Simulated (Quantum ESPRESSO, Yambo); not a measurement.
A series of runs on SnO2 (Cassiterite).

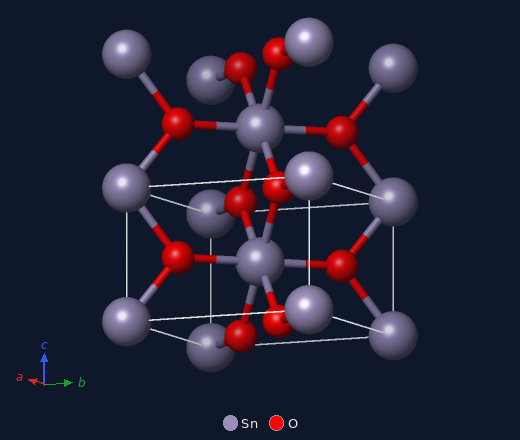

The structure (tin purple, oxygen red). 1×1×2 cells are drawn. Some periodic images of atoms are drawn too.

It takes space group P4_2/mnm (No. 136, tetragonal). Conventional cell: a = 4.738 Å, b = 4.738 Å, c = 3.187 Å, α = 90.00°, β = 90.00°, γ = 90.00°. Sn has 6 O at 2.05 to 2.06 Å nearest. Nearest to O lie 3 Sn at 2.05 to 2.06 Å. Farther neighbours and most contacts between anions are not listed.

```xyz
6
Lattice="4.7380 0.0000 0.0000 0.0000 4.7380 0.0000 0.0000 0.0000 3.1865" Properties=species:S:1:pos:R:3 pbc="T T T"
Sn    0.0000    0.0000    0.0000
Sn    2.3690    2.3690    1.5933
O     1.4550    1.4550    0.0000
O     0.9140    3.8240    1.5933
O     3.2830    3.2830    0.0000
O     3.8240    0.9140    1.5933
```

The cell and positions come from the Crystallography Open Database and are kept as given unless a step says otherwise.

G0W0 on PBE (4×4×4 mesh, Godby-Needs plasmon pole) with the bands raised and the other setting held. Program: Yambo 5.3.0.

```csv
run,1000 / bands,G0W0 gap (eV)
"332 bands, screening to 149.7 eV",3.012,2.737
"247 bands, screening to 149.7 eV",4.049,2.728
"109 bands, screening to 149.7 eV",9.174,2.763
"71 bands, screening to 149.7 eV",14.08,2.907
"51 bands, screening to 149.7 eV",19.61,3.180
```

Question: Fit the values against 1000 / bands by a straight line and predict the withheld run, 172 bands, screening to 149.7 eV (1000 / bands = 5.814). How good is the prediction?

Least squares: the means are x = 9.985 and y = 2.863 eV; Σ(x − x̄)(y − ȳ) = 4.996 and Σ(x − x̄)² = 193.9, so the slope is 0.02576.

G0W0: 2.606 +0.0258 x eV, with an r.m.s. residual of 0.060 eV. It predicts 2.755 eV; the run gave 2.722 eV, a miss of −0.033 eV, 7 % of the range of the series. The prediction is good.

With all rows in place the slope between neighbours lies between -0.008653 and +0.04951, so the series is no line and its intercept is not to be trusted.

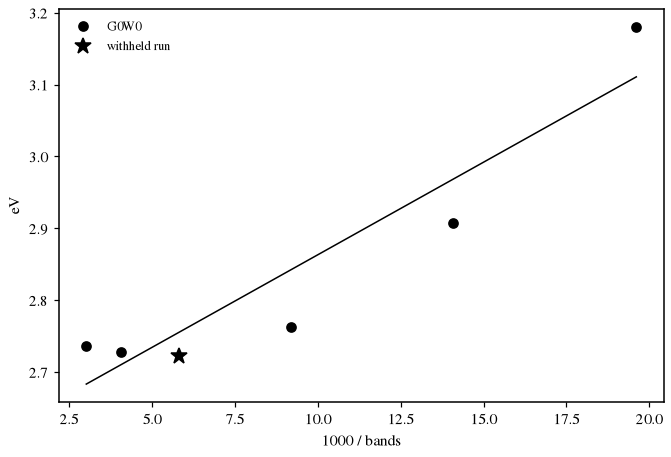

The fit and the withheld run.

Bands and cutoff are coupled, so one setting never gives the basis limit.

Limits: not at the basis limit; no spin-orbit coupling; coarse k mesh.

Wall times in the study that this comes from, which may hold more runs than are used here (PBE, SnO2, 6 atoms, cutoff 84 Ry), on shared hosts:

| program | run | k-mesh | bands | hardware | wall time |
| --- | --- | --- | --- | --- | --- |
| Quantum ESPRESSO's pw.x | SCF | 4×4×6 | – | 8 MPI ranks of Arm Neoverse V2 | 20 s |
| Quantum ESPRESSO's pw.x | states at fixed density | 4×4×4 | 332 | 8 MPI ranks of Arm Neoverse V2 | 92 s |

Each time is that of one step. Some steps read the files of earlier runs, which need not all be listed here.

[Paths, hosts, dates, memory and timing lines, banners, echoed tables and standing remarks are left out of the program output.]

[Logs are printed without paths, hosts, clocks, repeated set-up lines and the standing remarks that a program may print on its own settings, such as how far it seeks lower states.]

[Runs of the session that timed out or met a known fault of the program may be left out.]

[Hosts, paths, dates, database ids (printed as entryN), source tags and the programs' standing remarks are cut or masked in the printed files.]

[This study's Quantum ESPRESSO runs used version 7.5.]
